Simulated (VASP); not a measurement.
# Density of states of GaSe

GaSe, trigonal, space group R3m (No. 160); a = 3.750 Å and c = 24.185 Å. Calculated in VASP with the PBEsol functional (9 × 9 × 9 k-points). The cell was relaxed with PBEsol. Zero is the top of the valence band.

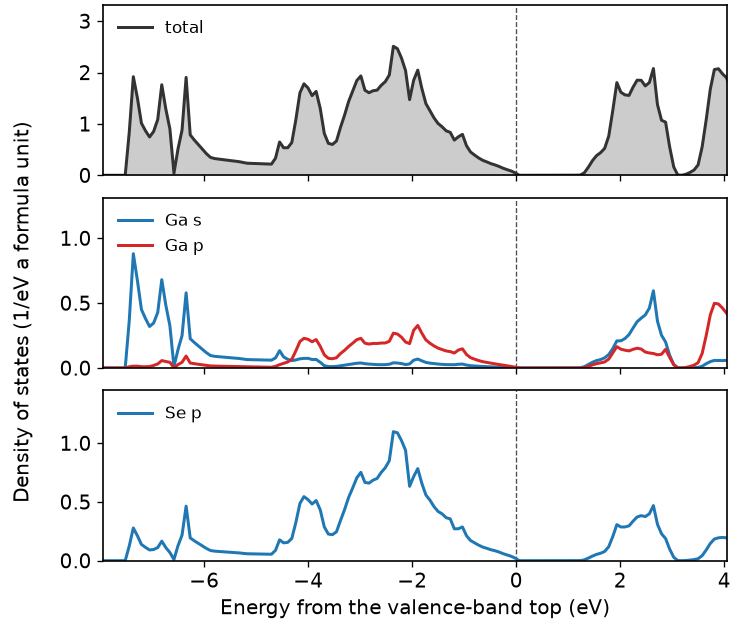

Between 0 and 1.05 eV the mesh has no states: that is the gap. A run along a band path gives 0.92 eV. From about −7.4 eV up to zero the filled states follow one another without a break and hold 7 electrons a formula unit; taken together they are mainly Se p (about 35 %). The run's other 12 electrons a formula unit lie deeper. Gaps from PBEsol tend to fall short of measured ones. Shares are parts of the total, and like the curves by orbital they count only what lies inside spheres round the atoms. Spin–orbit coupling isn't included. GaSe is reported in other crystal structures too.

Run time: 39 s on 4 MPI ranks of Intel Xeon Platinum 8259CL at 2.50GHz (Skylake/Cascade Lake), shared host (VASP, SCF and DOS, PBEsol, GaSe, 4 atoms, k-mesh 9×9×9, cutoff 400 eV).
